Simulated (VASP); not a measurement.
# Titanium: formation energy of Ta on the Ti site, part 2 of 4

Wanted: what Ta on the Ti site costs in Titanium and how the lattice relaxes round it. The start is a cell from a database of measured crystal structures.

VASP 6.6.1, plane waves and PAW; the level of theory is named at each step.

So far. Step 2 (The host at zero pressure): The run ended after 6 ionic steps, 0.017 eV below its first step, once forces and stress met EDIFFG = -0.02.

## Step 3: The perfect supercell

Level of this step: r2SCAN; plane waves and PAW (Ti) (VASP).

System of this step: Titanium. Symmetry: P6_3/mmc, No. 194, hexagonal system. Conventional cell: a = 2.905 Å, b = 2.905 Å, c = 4.663 Å, α = 90.00°, β = 90.00°, γ = 120.00°. Nearest to Ti lie 12 Ti at 2.87 to 2.91 Å.

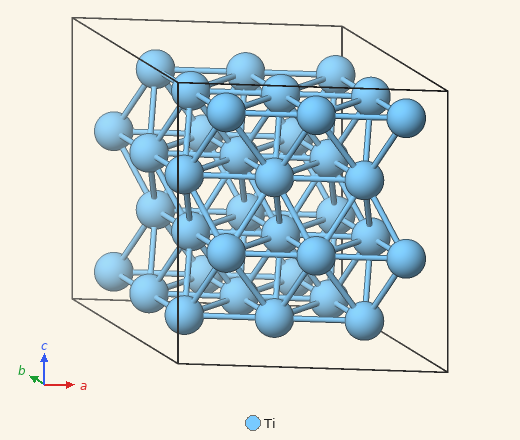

The cell of this step (titanium blue).

The same cell, mesh and cutoff without the defect give the energy to subtract and, in a gapped host, the band edges to count from, so that most errors cancel.

INCAR

```
SYSTEM = Ti
PREC = Normal
ENCUT = 300
EDIFF = 1E-05
NELM = 120
ISMEAR = 1
SIGMA = 0.2
LREAL = Auto
ALGO = Normal
METAGGA = R2SCAN
LASPH = .TRUE.
LORBIT = 11
LWAVE = .FALSE.
LCHARG = .FALSE.
KPAR = 4
```

POSCAR

```
Ti
1.0
    8.7155529951      0.0000000000      0.0000000000
   -4.3577764977      7.5478903020      0.0000000000
    0.0000000000      0.0000000000      9.3254048860
Ti
36
Direct
    0.2222222222      0.1111111111      0.3750000000
    0.2222222222      0.1111111111      0.8750000000
    0.2222222222      0.4444444444      0.3750000000
    0.2222222222      0.4444444444      0.8750000000
    0.2222222222      0.7777777778      0.3750000000
    0.2222222222      0.7777777778      0.8750000000
    0.5555555556      0.1111111111      0.3750000000
    0.5555555556      0.1111111111      0.8750000000
    0.5555555556      0.4444444444      0.3750000000
    0.5555555556      0.4444444444      0.8750000000
    0.5555555556      0.7777777778      0.3750000000
    0.5555555556      0.7777777778      0.8750000000
    0.8888888889      0.1111111111      0.3750000000
    0.8888888889      0.1111111111      0.8750000000
    0.8888888889      0.4444444444      0.3750000000
    0.8888888889      0.4444444444      0.8750000000
    0.8888888889      0.7777777778      0.3750000000
    0.8888888889      0.7777777778      0.8750000000
    0.1111111111      0.2222222222      0.1250000000
    0.1111111111      0.2222222222      0.6250000000
    0.1111111111      0.5555555556      0.1250000000
    0.1111111111      0.5555555556      0.6250000000
    0.1111111111      0.8888888889      0.1250000000
    0.1111111111      0.8888888889      0.6250000000
    0.4444444444      0.2222222222      0.1250000000
    0.4444444444      0.2222222222      0.6250000000
    0.4444444444      0.5555555556      0.1250000000
    0.4444444444      0.5555555556      0.6250000000
    0.4444444444      0.8888888889      0.1250000000
    0.4444444444      0.8888888889      0.6250000000
    0.7777777778      0.2222222222      0.1250000000
    0.7777777778      0.2222222222      0.6250000000
    0.7777777778      0.5555555556      0.1250000000
    0.7777777778      0.5555555556      0.6250000000
    0.7777777778      0.8888888889      0.1250000000
    0.7777777778      0.8888888889      0.6250000000
```

KPOINTS

```
Automatic mesh
0
Gamma
5 5 4
0 0 0
```

The projector-augmented-wave data sets are Ti (PBE family, release 64).

Launch:

```bash
$ mpirun -np 4 vasp_std
```

What it wrote:

```text
[banner, memory and clock lines left out]
running    4 mpi-ranks, on    1 nodes
 distrk:  each k-point on    1 cores,    4 groups
 distr:  one band on    1 cores,    1 groups

 POSCAR found type information on POSCAR Ti
 POSCAR found :  1 types and      36 ions
 [... a notice as in an earlier step ...]

 LDA part: xc-table for (None), standard interpolation
 POSCAR, INCAR and KPOINTS ok, starting setup
 FFT: planning ... GRIDC
 FFT: planning ... GRID_SOFT
 FFT: planning ... GRID
 WAVECAR not read
 entering main loop
       N       E                     dE             d eps       ncg     rms          rms(c)
DAV:   1     0.280067615733E+03    0.28007E+03   -0.34147E+04  2730   0.947E+02
DAV:   2    -0.382843359711E+03   -0.66291E+03   -0.64170E+03  2730   0.244E+02
DAV:   3    -0.483209265628E+03   -0.10037E+03   -0.94548E+02  4196   0.799E+01
DAV:   4    -0.490349717644E+03   -0.71405E+01   -0.69617E+01  4068   0.231E+01
DAV:   5    -0.490595802016E+03   -0.24608E+00   -0.24080E+00  4004   0.303E+00    0.651E+01
DAV:   6    -0.468489371977E+03    0.22106E+02   -0.49205E+01  2848   0.325E+01    0.218E+01
DAV:   7    -0.463342305932E+03    0.51471E+01   -0.25712E+01  3289   0.212E+01    0.370E+00
DAV:   8    -0.463208401007E+03    0.13390E+00   -0.12415E+00  3726   0.406E+00    0.193E+00
DAV:   9    -0.463157396854E+03    0.51004E-01   -0.34525E-01  3630   0.201E+00    0.341E-01
DAV:  10    -0.463156489827E+03    0.90703E-03   -0.14746E-02  4049   0.334E-01    0.177E-01
DAV:  11    -0.463155458366E+03    0.10315E-02   -0.17525E-03  3371   0.201E-01    0.133E-02
DAV:  12    -0.463155452729E+03    0.56373E-05    0.17797E-04  3318   0.188E-02    0.543E-03
DAV:  13    -0.463155434270E+03    0.18459E-04    0.13723E-04  2257   0.582E-03    0.264E-03
DAV:  14    -0.463155424443E+03    0.98276E-05    0.83515E-05  2185   0.438E-03
   1 F= -.46315542E+03 E0= -.46319121E+03  d E =0.107359E+00
```

Wall time 2.2 min (4 MPI ranks of Intel Xeon 6975P-C (Granite Rapids), shared host); peak memory 1.6 GiB; 8.9 min of CPU time.

OUTCAR, selected parts (step 3):

```text
  LATTYP: Found a hexagonal cell.
 ALAT       =     8.7155529951
 C/A-ratio  =     1.0699728280

 Found     15 irreducible k-points:

   k-points           NKPTS =     15   k-points in BZ     NKDIM =     15   number of bands    NBANDS=     91

   dimension x,y,z NGX =    40 NGY =   40 NGZ =   40
   dimension x,y,z NGXF=    80 NGYF=   80 NGZF=   80

   ENCUT  =  300.0 eV  22.05 Ry    4.70 a.u.  12.31 12.31 13.17*2*pi/ulx,y,z

   NELECT =     144.0000    total number of electrons

 E-fermi :   3.2114

 k-point     1 :       0.0000    0.0000    0.0000
  band No.  band energies     occupation
    ...
     70       2.8748      2.03858
     71       2.8748      2.03858
     72       2.8748      2.03858
     73       3.2042      1.06058
     74       3.2042      1.06058
     75       3.4713     -0.06936
     76       3.4713     -0.06936
     77       3.4713     -0.06936
     78       3.4713     -0.06936
     79       3.7014     -0.00289
    ...

 k-point     2 :       0.2000    0.0000    0.0000
  band No.  band energies     occupation
    ...
     70       2.8700      2.03648
     71       2.8700      2.03648
     72       2.8700      2.03648
     73       3.1354      1.59408
     74       3.1354      1.59408
     75       3.4272     -0.06302
     76       3.4272     -0.06302
     77       3.4936     -0.06271
     78       3.5945     -0.02079
     79       3.5945     -0.02079
    ...

  Total        1.9592744      1.9592744     -6.0252651     -0.0000000     -0.0000000     -0.0000000
  in kB        5.1170260      5.1170260    -15.7361510     -0.0000000     -0.0000000     -0.0000000
  external PRESSURE =      -1.8340330 kB  Pullay stress =       0.0000000 kB

  energy-cutoff  :      300.00
  volume of cell :      613.46
      direct lattice vectors                 reciprocal lattice vectors
     8.715552995  0.000000000  0.000000000     0.114737413  0.066243676  0.000000000
    -4.357776498  7.547890302  0.000000000     0.000000000  0.132487352  0.000000000
     0.000000000  0.000000000  9.325404886     0.000000000  0.000000000  0.107233950

 POSITION                                       TOTAL-FORCE (eV/Angst)
 -----------------------------------------------------------------------------------
      1.45259      0.83865      3.49703        -0.000000      0.000000     -0.000000
      1.45259      0.83865      8.15973        -0.000000      0.000000      0.000000
     -0.00000      3.35462      3.49703        -0.000000      0.000000      0.000000
     -0.00000      3.35462      8.15973         0.000000      0.000000     -0.000000
     -1.45259      5.87058      3.49703        -0.000000      0.000000     -0.000000
     -1.45259      5.87058      8.15973        -0.000000      0.000000     -0.000000
      4.35778      0.83865      3.49703        -0.000000      0.000000      0.000000
      4.35778      0.83865      8.15973        -0.000000      0.000000     -0.000000
      2.90518      3.35462      3.49703         0.000000      0.000000      0.000000
      2.90518      3.35462      8.15973        -0.000000      0.000000      0.000000
      1.45259      5.87058      3.49703        -0.000000      0.000000     -0.000000
      1.45259      5.87058      8.15973        -0.000000      0.000000      0.000000
      7.26296      0.83865      3.49703         0.000000      0.000000      0.000000
      7.26296      0.83865      8.15973        -0.000000      0.000000      0.000000
      5.81037      3.35462      3.49703        -0.000000      0.000000      0.000000
      5.81037      3.35462      8.15973        -0.000000      0.000000     -0.000000
      4.35778      5.87058      3.49703         0.000000      0.000000      0.000000
      4.35778      5.87058      8.15973         0.000000      0.000000     -0.000000
     -0.00000      1.67731      1.16568         0.000000     -0.000000     -0.000000
     -0.00000      1.67731      5.82838         0.000000     -0.000000     -0.000000
     -1.45259      4.19327      1.16568         0.000000     -0.000000     -0.000000
     -1.45259      4.19327      5.82838         0.000000     -0.000000      0.000000
     -2.90518      6.70924      1.16568         0.000000     -0.000000     -0.000000
     -2.90518      6.70924      5.82838         0.000000     -0.000000      0.000000
      2.90518      1.67731      1.16568        -0.000000     -0.000000      0.000000
      2.90518      1.67731      5.82838        -0.000000     -0.000000     -0.000000
      1.45259      4.19327      1.16568        -0.000000     -0.000000     -0.000000
      1.45259      4.19327      5.82838         0.000000     -0.000000     -0.000000
     -0.00000      6.70924      1.16568         0.000000     -0.000000     -0.000000
     -0.00000      6.70924      5.82838        -0.000000     -0.000000     -0.000000
      5.81037      1.67731      1.16568         0.000000     -0.000000      0.000000
      5.81037      1.67731      5.82838        -0.000000     -0.000000     -0.000000
      4.35778      4.19327      1.16568        -0.000000     -0.000000      0.000000
      4.35778      4.19327      5.82838         0.000000     -0.000000     -0.000000
      2.90518      6.70924      1.16568         0.000000     -0.000000      0.000000
      2.90518      6.70924      5.82838         0.000000     -0.000000      0.000000
 -----------------------------------------------------------------------------------
    total drift:                                0.000000     -0.000000      0.000000

  FREE ENERGIE OF THE ION-ELECTRON SYSTEM (eV)
  ---------------------------------------------------
  free  energy   TOTEN  =      -463.1554244428 eV

  energy  without entropy=     -463.2627835468  energy(sigma->0) =     -463.19121081

 total charge
# of ion       s       p       d       tot
------------------------------------------
    1        0.554   0.641   2.339   3.533
    2        0.554   0.641   2.339   3.533
    3        0.554   0.641   2.339   3.533
    4        0.554   0.641   2.339   3.533
    5        0.554   0.641   2.339   3.533
    6        0.554   0.641   2.339   3.533
    7        0.554   0.641   2.339   3.533
    8        0.554   0.641   2.339   3.533
    9        0.554   0.641   2.339   3.533
   10        0.554   0.641   2.339   3.533
   11        0.554   0.641   2.339   3.533
   12        0.554   0.641   2.339   3.533
   13        0.554   0.641   2.339   3.533
   14        0.554   0.641   2.339   3.533
   15        0.554   0.641   2.339   3.533
   16        0.554   0.641   2.339   3.533
   17        0.554   0.641   2.339   3.533
   18        0.554   0.641   2.339   3.533
   19        0.554   0.641   2.339   3.533
   20        0.554   0.641   2.339   3.533
   21        0.554   0.641   2.339   3.533
   22        0.554   0.641   2.339   3.533
   23        0.554   0.641   2.339   3.533
   24        0.554   0.641   2.339   3.533
   25        0.554   0.641   2.339   3.533
   26        0.554   0.641   2.339   3.533
   27        0.554   0.641   2.339   3.533
   28        0.554   0.641   2.339   3.533
   29        0.554   0.641   2.339   3.533
   30        0.554   0.641   2.339   3.533
   31        0.554   0.641   2.339   3.533
   32        0.554   0.641   2.339   3.533
   33        0.554   0.641   2.339   3.533
   34        0.554   0.641   2.339   3.533
   35        0.554   0.641   2.339   3.533
   36        0.554   0.641   2.339   3.533
--------------------------------------------------
tot         19.927  23.066  84.200 127.192

[... 2 parts as in an earlier step ...]

[... 7 further parts left out ...]
```

Numbers from this step:

| Quantity | Value |
| --- | --- |
| electronic cycles | 14 |
| electrons | 144 |
| free energy (TOTEN) | -463.1554 eV |
| energy at zero smearing | -463.1912 eV |
| Fermi energy | 3.211 eV |

The host is treated as a metal, as its relaxation found a gap under 0.3 eV or none, and only the neutral defect is run.

[end of part 2 of 4]

[Lines on the potential files, build, host, timing and source positions are cut from VASP's logs without a mark.]

[Logs are printed without paths, hosts, clocks, repeated set-up lines and the standing remarks that a program may print on its own settings, such as how far it seeks lower states.]

[Hosts, paths, dates, database ids (printed as entryN), source tags and the programs' standing remarks are cut or masked in the printed files.]

[Runs that stopped without an error message from VASP are left out.]

[In band tables of VASP the shares of atoms and orbitals are scaled to a sum of 1 inside the atoms' spheres.]
